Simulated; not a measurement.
# The energy per atom of Co3S4 (Fd-3m)

Aim: the relaxed structure and energy per atom of Co3S4 (Fd-3m), a reference for formation energies.

Method: plane-wave PAW DFT, r2SCAN; relaxation of a reference phase for chemical potentials; PAW set soft_1.

In doubt: warnings of the run leave room for a lower electronic state, so energies may not be the lowest and differences between runs may mislead; on Fe and Co compounds r2SCAN can change the orbital order between nearby geometries, unless the shell is half filled, which bears on forces and vibrations.

## 1. Starting point

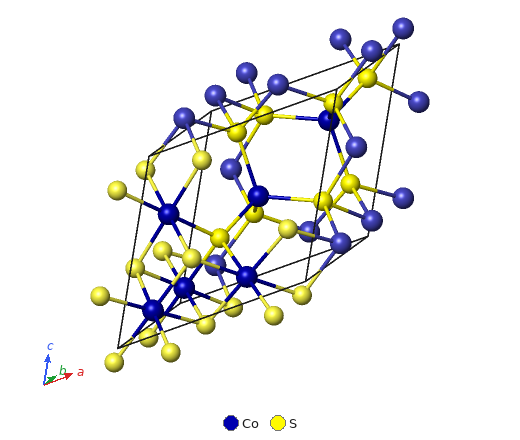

The starting structure, seen slightly off an axis (cobalt blue, sulfur yellow). Some periodic images of atoms are drawn too.

## 2. Reference phase

Lattice and positions are set free, within the symmetry that the program keeps.

The input, r2scan/input.yaml:

```yaml
crystal:
  lattice:
    - [0.0, 4.7365088, 4.7365088]
    - [4.7365088, 0.0, 4.7365088]
    - [4.7365088, 4.7365088, 0.0]
  atoms:
    - { symbol: Co, position: [0.125, 0.125, 0.625], spin: 2.5 }
    - { symbol: Co, position: [0.125, 0.625, 0.125], spin: 2.5 }
    - { symbol: Co, position: [0.625, 0.125, 0.125], spin: 2.5 }
    - { symbol: Co, position: [0.125, 0.125, 0.125], spin: 2.5 }
    - { symbol: Co, position: [0.75, 0.75, 0.75], spin: 2.5 }
    - { symbol: Co, position: [0.5, 0.5, 0.5], spin: 2.5 }
    - { symbol: S, position: [0.36265133, 0.36265133, 0.36265133] }
    - { symbol: S, position: [0.33795399, 0.88734867, 0.88734867] }
    - { symbol: S, position: [0.88734867, 0.88734867, 0.33795399] }
    - { symbol: S, position: [0.88734867, 0.33795399, 0.88734867] }
    - { symbol: S, position: [0.36265133, 0.36265133, 0.91204601] }
    - { symbol: S, position: [0.36265133, 0.91204601, 0.36265133] }
    - { symbol: S, position: [0.88734867, 0.88734867, 0.88734867] }
    - { symbol: S, position: [0.91204601, 0.36265133, 0.36265133] }
magnetization:
  spin_polarized: true
basis:
  ecutwfc: 500
  xc_grid: 2
hamiltonian:
  xc: r2scan
  pseudopotentials: { kind: paw, paw: { folder: soft_1 } }
kpoints:
  mp_grid: { grid: [7, 7, 7] }
scf:
  occupations: { method: fermi_dirac, width: 0.05 }
  max_iter: 150
output:
  forces: true
  stress: true
relax:
  f_tol: 0.01
  max_steps: 60
  cell: {}
checkpoint:
  write: "../r2scan.run"
  compress: false
  write_wavefunctions: false
  write_every: 100000
```

On the command line:

```sh
$ dft run input.yaml --threads 4 --pin off --max-ram 6594MiB --backend cpu --events-out ev --progress --plain --runs-dir out
```

Numbers of over 12 decimals in the logs are rounded to 6 here.

The program printed:

```text
[... repeated set-up lines and file paths are left out, and long positions are rounded to six places ...]
Engine: dft, aarch64-unknown-linux-gnu
Pseudopotentials: kind: paw
Pseudopotential: Co, paw, valence charge 17, recommended cutoff 500 eV (meta_gga), soft_1/Co.paw
Pseudopotential: S, paw, valence charge 6, recommended cutoff 500 eV (meta_gga), soft_1/S.paw
Functional definition: r2SCAN
  parameter k0 = 0.174
  parameter k1 = 0.065
  parameter a1 = 4.9479
  exchange = r2scan_x(k0 = k0, k1 = k1, a1 = a1)
  correlation = r2scan_c
Crystal: 14 atoms, lattice volume = 212.523 Å³
Basis set: ecut = 500 eV, 5329 PW (Γ), exchange–correlation on 100×100×100 points (8 copies of the dense FFT grid, shifted against one another)
Bands: 99, of which v1, the nominal top of the filled ones, is band 75 counted from 1 (74 counted from 0)
Symmetry: 48 space group operations
Space group: Fd-3m (ITA 227), of the structure as read, at distance tolerance 6.0e-5 Å
Magnetic group: BNS 227.128 (UNI 1630), of the structure as read, at distance tolerance 6.0e-5 Å
k-points: 20 of 343
Non-local potential: Co, projectors of the file, l = 0: 3, l = 1: 2, l = 2: 3, l = 3: 1
Non-local potential: S, projectors of the file, l = 0: 2, l = 1: 2, l = 2: 1
PAW form: soft (Blöchl's): semilocal exchange-correlation on the pseudo side does not see the compensation charge
PAW frozen core: Co, regenerated for the run's functional (the file was generated under x = pbe(κ = 0.804, μ = 0.219515), c = pbe(β = 0.066725))
PAW frozen core: S, regenerated for the run's functional (the file was generated under x = pbe(κ = 0.804, μ = 0.219515), c = pbe(β = 0.066725))
PAW one-centre angular grid: Co, 590 points (default); XC on 160 Gauss nodes
PAW one-centre angular grid: S, 302 points (default); XC on 160 Gauss nodes
Initial density: superposition of atomic densities (chi_scale 0.1, normalization cell, long waves kept (reshape's long-wave potential 0.00 eV rms))
Starting moments: Σ|m| = 15 μB on 6 of 14 sites
Initial wavefunctions: pseudopotential atomic-orbital guess
Functional: x = r2scan, c = r2scan; τ floored in thin density (d = 2e-4 eV/Å³)
iter 1 solved again at ethr=1.78e-3 eV; its pass at ethr=3.10e-3 eV (dr2=2.67e0 eV) is discarded
SCF iter   1: F=—  HF=-38032.607047 eV  |F-HF|=—  |Δ(HF+E_count)|=         —  Δρ=3.10e-2 (↑3.10e-2 ↓2.53e-2)  dr2=3.14e0  dr2_τ=5.78e-2  dr2_m=3.60e-1  M=13.228 μB ∫|m|=13.550 μB  β_m=1.00  ethr=1.78e-3  ⟨swp⟩=3.6  Hψ=24551  notcnv=0
Mixer restart at iter 1: flushing history
preconditioner: auto → Kerker (q_TF=auto, 2.574 Å⁻¹)  [metal: Δε(μ)=0.003 eV  Ē_g=9.611 eV  σ=0.050 eV  W_gap=0.02  n_scr=58 (ndim 8)  ℏωp=25.7 eV  f_vac=0.000  D(μ)=26.74/eV (n_scr^D=386)]
spin=Collinear: Kerker preconditioning applied to the charge; magnetization (m = ρ↑ − ρ↓) channel mixes plain (no charge-response kernel on spin).
SCF iter   2: F=—  HF=-38032.695931 eV  |F-HF|=—  |Δ(HF+E_count)|=   8.89e-2  Δρ=2.99e-2 (↑1.51e-2 ↓2.99e-2)  dr2=2.73e0  dr2_τ=1.13e-2  dr2_m=2.63e-1  M=12.211 μB ∫|m|=12.757 μB  β_m=1.00  ethr=1.78e-3  ⟨swp⟩=3.8  Hψ=7414  notcnv=0  defer=264  κ⁻¹=1.0e0(r=1)
SCF iter   3: F=—  HF=-38033.990436 eV  |F-HF|=—  |Δ(HF+E_count)|=    1.29e0  Δρ=2.92e-2 (↑1.41e-2 ↓2.92e-2)  dr2=2.68e0  dr2_τ=1.10e-2  dr2_m=2.88e-1  M=11.579 μB ∫|m|=12.312 μB  β_m=1.00  ethr=1.78e-3  ⟨swp⟩=2.0  Hψ=4981  notcnv=0  defer=371  κ⁻¹=6.0e-3(r=2)
SCF iter   4: F=—  HF=-38037.260024 eV  |F-HF|=—  |Δ(HF+E_count)|=    3.27e0  Δρ=2.38e-2 (↑1.22e-2 ↓2.38e-2)  dr2=2.08e0  dr2_τ=6.56e-3  dr2_m=2.91e-1  M=9.481 μB ∫|m|=11.055 μB  β_m=1.00  ethr=1.78e-3  ⟨swp⟩=3.0  Hψ=6665  notcnv=0  defer=400  κ⁻¹=2.2e-3(r=3)
SCF iter   5: F=—  HF=-38039.386273 eV  |F-HF|=—  |Δ(HF+E_count)|=    2.13e0  Δρ=1.72e-2 (↑1.00e-2 ↓1.72e-2)  dr2=1.23e0  dr2_τ=3.31e-3  dr2_m=1.97e-1  M=6.966 μB ∫|m|=9.558 μB  β_m=1.00  ethr=1.39e-3  ⟨swp⟩=3.0  Hψ=5803  notcnv=0  defer=401  κ⁻¹=1.6e-3(r=4)
SCF iter   6: F=—  HF=-38041.081225 eV  |F-HF|=—  |Δ(HF+E_count)|=    1.69e0  Δρ=3.26e-2 (↑1.60e-2 ↓3.26e-2)  dr2=7.57e-1  dr2_τ=2.07e-2  dr2_m=1.04e0  M=5.705 μB ∫|m|=6.888 μB  β_m=1.00  ethr=8.21e-4  ⟨swp⟩=3.3  Hψ=7849  notcnv=0  defer=401  κ⁻¹=9.1e-4(r=5)
SCF iter   7: F=—  HF=-38042.548895 eV  |F-HF|=—  |Δ(HF+E_count)|=         —  Δρ=1.16e-2 (↑1.16e-2 ↓1.10e-2)  dr2=1.85e-1  dr2_τ=6.52e-3  dr2_m=2.19e-1  M=5.522 μB ∫|m|=6.056 μB  β_m=1.00  ethr=5.04e-4  ⟨swp⟩=2.0  Hψ=7162  notcnv=0  defer=477
Mixer restart at iter 7: flushing history
SCF iter   8: F=—  HF=-38043.088632 eV  |F-HF|=—  |Δ(HF+E_count)|=   5.40e-1  Δρ=1.34e-2 (↑1.34e-2 ↓9.16e-3)  dr2=7.12e-1  dr2_τ=3.35e-3  dr2_m=4.83e-2  M=5.888 μB ∫|m|=6.008 μB  β_m=1.00  ethr=3.33e-5  ⟨swp⟩=3.0  Hψ=8234  notcnv=0  defer=477
SCF iter   9: F=—  HF=-38043.127800 eV  |F-HF|=—  |Δ(HF+E_count)|=   3.92e-2  Δρ=4.80e-3 (↑4.80e-3 ↓2.42e-3)  dr2=1.20e-1  dr2_τ=7.96e-4  dr2_m=4.28e-3  M=5.891 μB ∫|m|=5.977 μB  β_m=1.00  ethr=3.33e-5  ⟨swp⟩=3.0  Hψ=8096  notcnv=0  defer=504  κ⁻¹=1.0e0(r=1)
SCF iter  10: F=—  HF=-38043.152317 eV  |F-HF|=—  |Δ(HF+E_count)|=   2.45e-2  Δρ=2.12e-3 (↑2.12e-3 ↓1.55e-3)  dr2=3.82e-2  dr2_τ=5.99e-5  dr2_m=2.94e-4  M=5.888 μB ∫|m|=5.970 μB  β_m=1.00  ethr=3.33e-5  ⟨swp⟩=2.0  Hψ=5817  notcnv=0  defer=504  κ⁻¹=1.7e-2(r=2)
SCF iter  11: F=—  HF=-38043.165147 eV  |F-HF|=—  |Δ(HF+E_count)|=   1.28e-2  Δρ=8.24e-4 (↑7.46e-4 ↓8.24e-4)  dr2=4.91e-3  dr2_τ=3.63e-5  dr2_m=4.28e-5  M=5.879 μB ∫|m|=5.958 μB  β_m=1.00  ethr=2.55e-5  ⟨swp⟩=2.0  Hψ=5734  notcnv=0  defer=504  κ⁻¹=3.5e-3(r=3)
SCF iter  12: F=—  HF=-38043.168393 eV  |F-HF|=—  |Δ(HF+E_count)|=   3.25e-3  Δρ=8.94e-4 (↑7.79e-4 ↓8.94e-4)  dr2=3.83e-3  dr2_τ=2.26e-5  dr2_m=1.85e-5  M=5.865 μB ∫|m|=5.940 μB  β_m=1.00  ethr=3.27e-6  ⟨swp⟩=2.0  Hψ=7490  notcnv=0  defer=504  κ⁻¹=4.2e-4(r=4)
SCF iter  13: F=—  HF=-38043.171751 eV  |F-HF|=—  |Δ(HF+E_count)|=   3.36e-3  Δρ=6.79e-4 (↑4.57e-4 ↓6.79e-4)  dr2=2.34e-3  dr2_τ=8.07e-6  dr2_m=2.95e-5  M=5.859 μB ∫|m|=5.933 μB  β_m=1.00  ethr=2.55e-6  ⟨swp⟩=2.2  Hψ=5710  notcnv=0  defer=504  κ⁻¹=7.4e-5(r=5)
SCF iter  14: F=—  HF=-38043.172726 eV  |F-HF|=—  |Δ(HF+E_count)|=   9.75e-4  Δρ=1.63e-4 (↑1.53e-4 ↓1.63e-4)  dr2=3.22e-4  dr2_τ=8.55e-7  dr2_m=1.13e-5  M=5.855 μB ∫|m|=5.928 μB  β_m=1.00  ethr=1.56e-6  ⟨swp⟩=2.0  Hψ=5820  notcnv=0  defer=504  κ⁻¹=2.6e-5(r=6)
SCF iter  15: F=—  HF=-38043.172735 eV  |F-HF|=—  |Δ(HF+E_count)|=   9.62e-6  Δρ=2.04e-4 (↑2.04e-4 ↓1.17e-4)  dr2=2.50e-4  dr2_τ=7.90e-7  dr2_m=1.37e-5  M=5.854 μB ∫|m|=5.927 μB  β_m=1.00  ethr=2.15e-7  ⟨swp⟩=2.0  Hψ=6025  notcnv=0  defer=504  κ⁻¹=2.0e-5(r=7)
[...]
SCF iter   7: F=—  HF=-38043.173106 eV  |F-HF|=—  |Δ(HF+E_count)|=   1.29e-7  Δρ=3.26e-6 (↑2.59e-6 ↓3.26e-6)  dr2=4.27e-8  dr2_τ=1.13e-10  dr2_m=4.35e-10  M=5.865 μB ∫|m|=5.938 μB  β_m=1.00  ethr=2.96e-10  ⟨swp⟩=2.0  Hψ=4991  notcnv=0  κ⁻¹=2.0e-7(r=6)
SCF iter   8: F=—  HF=-38043.173106 eV  |F-HF|=—  |Δ(HF+E_count)|=   7.73e-9  Δρ=3.19e-6 (↑2.93e-6 ↓3.19e-6)  dr2=4.65e-8  dr2_τ=1.20e-10  dr2_m=2.38e-10  M=5.865 μB ∫|m|=5.938 μB  β_m=1.00  ethr=2.85e-11  ⟨swp⟩=1.4  Hψ=4014  notcnv=0  κ⁻¹=1.3e-7(r=7)
SCF iter   9: F=—  HF=-38043.173106 eV  |F-HF|=—  |Δ(HF+E_count)|=   3.76e-9  Δρ=3.13e-6 (↑2.88e-6 ↓3.13e-6)  dr2=4.46e-8  dr2_τ=1.16e-10  dr2_m=2.75e-10  M=5.865 μB ∫|m|=5.938 μB  β_m=1.00  ethr=2.85e-11  ⟨swp⟩=1.0  Hψ=3960  notcnv=0  κ⁻¹=7.9e-8(r=8)
SCF iter  10: F=—  HF=-38043.173106 eV  |F-HF|=—  |Δ(HF+E_count)|=   1.64e-9  Δρ=2.66e-6 (↑2.44e-6 ↓2.66e-6)  dr2=3.22e-8  dr2_τ=8.46e-11  dr2_m=1.79e-10  M=5.865 μB ∫|m|=5.938 μB  β_m=1.00  ethr=2.85e-11  ⟨swp⟩=1.0  Hψ=3960  notcnv=0  κ⁻¹=1.2e-7(r=8)
SCF iter  11: F=—  HF=-38043.173106 eV  |F-HF|=—  |Δ(HF+E_count)|=   5.72e-9  Δρ=3.20e-7 (↑3.20e-7 ↓2.46e-7)  dr2=3.16e-10  dr2_τ=1.77e-12  dr2_m=5.71e-12  M=5.865 μB ∫|m|=5.938 μB  β_m=1.00  ethr=2.15e-11  ⟨swp⟩=2.3  Hψ=4997  notcnv=0  κ⁻¹=2.2e-7(r=8)
SCF iter  12: F=—  HF=-38043.173106 eV  |F-HF|=—  |Δ(HF+E_count)|=   2.63e-9  Δρ=1.00e-7 (↑1.00e-7 ↓5.85e-8)  dr2=1.84e-11  dr2_τ=3.99e-13  dr2_m=6.91e-12  M=5.865 μB ∫|m|=5.938 μB  β_m=1.00  ethr=1.00e-12  ⟨swp⟩=2.0  Hψ=5946  notcnv=0  κ⁻¹=6.2e-7(r=8)
SCF iter  13: F=—  HF=-38043.173106 eV  |F-HF|=—  |Δ(HF+E_count)|=  1.46e-11  Δρ=5.62e-8 (↑5.62e-8 ↓4.57e-8)  dr2=2.12e-11  dr2_τ=1.86e-13  dr2_m=2.15e-13  M=5.865 μB ∫|m|=5.938 μB  β_m=1.00  ethr=1.00e-12  ⟨swp⟩=1.7  Hψ=4050  notcnv=0  κ⁻¹=1.9e-6(r=8)
SCF iter  14: F=—  HF=-38043.173106 eV  |F-HF|=—  |Δ(HF+E_count)|=  7.28e-11  Δρ=3.77e-8 (↑3.77e-8 ↓3.52e-8)  dr2=9.88e-12  dr2_τ=9.35e-14  dr2_m=1.43e-13  M=5.865 μB ∫|m|=5.938 μB  β_m=1.00  ethr=1.00e-12  ⟨swp⟩=1.0  Hψ=3960  notcnv=0  κ⁻¹=8.6e-7(r=8)
SCF iter  15: F=—  HF=-38043.173106 eV  |F-HF|=—  |Δ(HF+E_count)|=  7.28e-12  Δρ=2.17e-8 (↑2.17e-8 ↓1.78e-8)  dr2=4.70e-12  dr2_τ=2.73e-14  dr2_m=2.86e-14  M=5.865 μB ∫|m|=5.938 μB  β_m=1.00  ethr=1.00e-12  ⟨swp⟩=1.0  Hψ=3960  notcnv=0  κ⁻¹=1.2e-5(r=8)
SCF iter  16: F=—  HF=-38043.173106 eV  |F-HF|=—  |Δ(HF+E_count)|=  7.28e-12  Δρ=1.65e-8 (↑1.54e-8 ↓1.65e-8)  dr2=2.12e-12  dr2_τ=1.03e-14  dr2_m=4.08e-14  M=5.865 μB ∫|m|=5.938 μB  β_m=1.00  ethr=1.00e-12  ⟨swp⟩=1.0  Hψ=3960  notcnv=0  κ⁻¹=4.7e-6(r=8)
SCF iter  17: F=—  HF=-38043.173106 eV  |F-HF|=—  |Δ(HF+E_count)|=  2.18e-11  Δρ=2.28e-8 (↑2.23e-8 ↓2.28e-8)  dr2=2.17e-12  dr2_τ=2.18e-14  dr2_m=1.17e-14  M=5.865 μB ∫|m|=5.938 μB  β_m=1.00  ethr=1.00e-12  ⟨swp⟩=1.0  Hψ=3960  notcnv=0  κ⁻¹=1.5e-6(r=8)
SCF iter  18: F=-38043.173106 eV  HF=-38043.173106 eV  |F-HF|=2.91e-11  |Δ(HF+E_count)|=  3.64e-11  Δρ=9.66e-8 (↑7.98e-8 ↓9.66e-8)  dr2=5.31e-11  dr2_τ=1.59e-13  dr2_m=1.12e-12  M=5.865 μB ∫|m|=5.938 μB  ethr=1.00e-12  ⟨swp⟩=2.5  Hψ=9952  notcnv=0
SCF 4 converged in 18 iterations: F = -38043.173106 eV  dr2 = 5.31e-11
relax step   4: F+E_penalty+E_count = -38043.17310647 eV  Δ(F+E_penalty+E_count) = -1.982e-4 eV  max|allowed force component| = 1.702e-4 eV/Å  Δτ_max = 0.0000 Å  P = +0.001 GPa  Ω = 212.979 Å³  stress off target by 1.41e-3 GPa  SCF on the basis re-selected at this cell (its energy is not comparable with the rows above)  (18 SCF iters)
basis re-selected at this cell: Δ(F+E_penalty+E_count) = -1.982e-4 eV, ΔP = +0.001 GPa vs the last step (what re-selecting the basis moved, of the pressure what is left beyond the Pulay correction that the steps carried, after the strain that the cell walked [...]
WARN: an SCF from ferrimagnetic starting moments (2.50, 2.50, 2.50, 2.50, -2.50, 2.50, 0.00, 0.00, 0.00, 0.00, 0.00, 0.00, 0.00, 0.00 Bohr magnetons, atom by atom) was not made, by what the run has read of turns of its moments that order reads lower: the deck [...]
SCF converged after 18 iterations
Stability not checked: this state was not tested for a lower state beside it, because the mixer in use, unlike msr1, does not test its closes by its own steps (another_mixer; see scf.mixing.algorithm and scf.lower_state_search)
Magnetization: 5.8651 μB (77.9326 up, 72.0674 down)
Absolute magnetization: 5.9355 μB (∫|ρ↑−ρ↓|, with the PAW one-centre terms)
Spin contamination: 0.1193 ħ² per cell (⟨S²⟩ above its minimum at these occupations)
Per-site moments (μB) at R_I (Å): [(0.179260, 0.931608), (0.179260, 0.931608), (0.179260, 0.931608), [... 11 left out ...]
Free energy (F): -38043.173106 eV
Harris-Foulkes:  -38043.173106 eV  (|F-HF|=2.91e-11)
Internal energy: -38043.152646 eV  (E = F + TS)
E sigma→0 (E₀):  -38043.162876 eV
Entropy (-TS):   -0.020461 eV (-1.461 meV/atom)
Fermi energy:    10.582379 eV
--- Per-component energies (eV) ---
  E_band       = -2284.415886
  E_kinetic    = 2606.940501
  E_local      = -23938.032147  (includes V_loc(G=0)·N_el)
  E_nonlocal   = 2905.665236
  E_hartree    = 10563.932862
  E_xc         = -1193.135141
  E_vxc        = -1484.296241  (∫ρ·V_xc dr)
  E_paw        = -14453.955232  (= ΣΔE_a)
  E_vpaw       = -3591.706706  (= ΣTr[D̂ρ^β])
  E_aug_tail   = -0.000462  (compensation charges beyond the density's cutoff)
  E_vtau       = 89.146879  (kinetic-family band-sum trace: ∫τ·v_τ [+ j·A + Jᵃ·Aᵃ] dr)
  E_ewald      = -14531.918897
  E_core_change = -2.649366  (= ΣΔE_core)
  E_smearing   = -0.020461  (= −TS)
  E_closure    = -0.000000  (closes the sum)
  Σ components = -38043.173106   (vs F -38043.173106, Δ=0.00e0)
--- Forces (eV/Å), atoms counted from 1 ---
  atom   1  Co     0.00000000    -0.00000000    -0.00000000
  atom   2  Co     0.00000000    -0.00000000    -0.00000000
  atom   3  Co     0.00000000    -0.00000000     0.00000000
  atom   4  Co    -0.00000000    -0.00000000     0.00000000
  atom   5  Co    -0.00000000    -0.00000000    -0.00000000
  atom   6  Co     0.00000000     0.00000000     0.00000000
  atom   7  S      0.00017020     0.00017020     0.00017020
  atom   8  S     -0.00017020     0.00017020     0.00017020
  atom   9  S      0.00017020     0.00017020    -0.00017020
  atom  10  S      0.00017020    -0.00017020     0.00017020
  atom  11  S     -0.00017020    -0.00017020     0.00017020
  atom  12  S     -0.00017020     0.00017020    -0.00017020
  atom  13  S     -0.00017020    -0.00017020    -0.00017020
  atom  14  S      0.00017020    -0.00017020    -0.00017020
  max |Σ_I F_I| component: 7.02e-18 eV/Å
--- Stress (GPa, compression-positive) ---
        0.001409       0.000000      -0.000000
       -0.000000       0.001409      -0.000000
       -0.000000      -0.000000       0.001409
  P = ⅓ Tr σ = 0.0014 GPa (0.014 kbar)
--- Relaxed structure (3 steps of the walk, 3 accepted, 1 SCFs on fresh bases) ---
  F+E_penalty+E_count = -38043.17310647 eV   max|allowed force component| = 1.702e-4 eV/Å   (the final SCF, on the basis selected at the relaxed cell)
  cell:  # Å, volume = 212.9794 Å³
    - [0.0, 4.739900, 4.739900]
    - [4.739900, 0, 4.739900]
    - [4.739900, 4.739900, 0]
  atoms:
    - { symbol: Co, position: [0.125, 0.125, 0.625000] }
    - { symbol: Co, position: [0.125, 0.625000, 0.125] }
    - { symbol: Co, position: [0.625000, 0.125, 0.125] }
    - { symbol: Co, position: [0.125, 0.125, 0.125] }
    - { symbol: Co, position: [0.75, 0.75, 0.75] }
    - { symbol: Co, position: [0.5, 0.5, 0.5] }
    - { symbol: S, position: [0.362590, 0.362590, 0.362590] }
    - { symbol: S, position: [0.337771, 0.887410, 0.887410] }
    - { symbol: S, position: [0.887410, 0.887410, 0.337771] }
    - { symbol: S, position: [0.887410, 0.337771, 0.887410] }
    - { symbol: S, position: [0.362590, 0.362590, 0.912229] }
    - { symbol: S, position: [0.362590, 0.912229, 0.362590] }
    - { symbol: S, position: [0.887410, 0.887410, 0.887410] }
    - { symbol: S, position: [0.912229, 0.362590, 0.362590] }
```

Elapsed: 5.3 min, on 4 threads of Arm Neoverse N1, shared host; peak memory 1.5 GiB.

Little changed from the start: no atom moved by 0.005 Å and no cell edge by 0.1 %.

Numbers from this step:

```yaml
total_moment: 5.865 μB
integral_of_the_absolute_spin_density: 5.935 μB
spin_contamination: 0.1193
energy_per_atom_on_the_program_s_zero: -2717.3688 eV
```

Site moment by atom:

```csv
atom,site moment (μB)
Co1,0.18
Co2,0.18
Co3,0.18
Co4,0.18
Co5,2.13
Co6,2.13
S7,0.04
S8,0.04
S9,0.04
S10,0.04
S11,0.04
S12,0.04
S13,0.04
S14,0.04
```

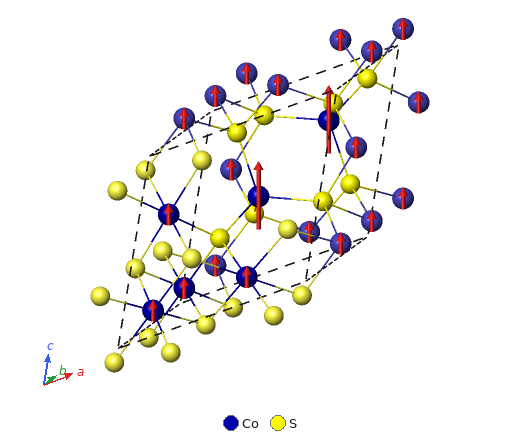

Site moment as arrows, the longest 2.13 μB. Up and down stand for the sign. Arrows give size and sign along the axis of quantisation, drawn up and down the page. Each arrow also spans its atom, so small moments look longer than they are. Some periodic images of atoms are drawn too.

## 3. Outcome

| Quantity | Value |
| --- | --- |
| formation energy from Co (hcp) and S (Pnnm) | -0.541 eV/atom |
| volume per atom, start and end | 15.18 and 15.21 Å³ |
| cell vectors at the end, lengths | 6.703, 6.703, 6.703 Å |
| total moment per atom | 0.42 μB |

In words: The energy per atom is on the program's own zero and has a meaning only in differences between runs alike. One magnetic start was tried, so a lower magnetic order may exist. More than half of the starting moments were lost; a state of higher spin may be the true one.

[Logs are printed without paths, hosts, clocks, repeated set-up lines and the standing remarks that a program may print on its own settings, such as how far it seeks lower states.]

[Elemental Th, Pa, Ac and Ra were run at their measured lattice, without relaxation.]

[Hosts, paths, dates, database ids (printed as entryN), source tags and the programs' standing remarks are cut or masked in the printed files.]
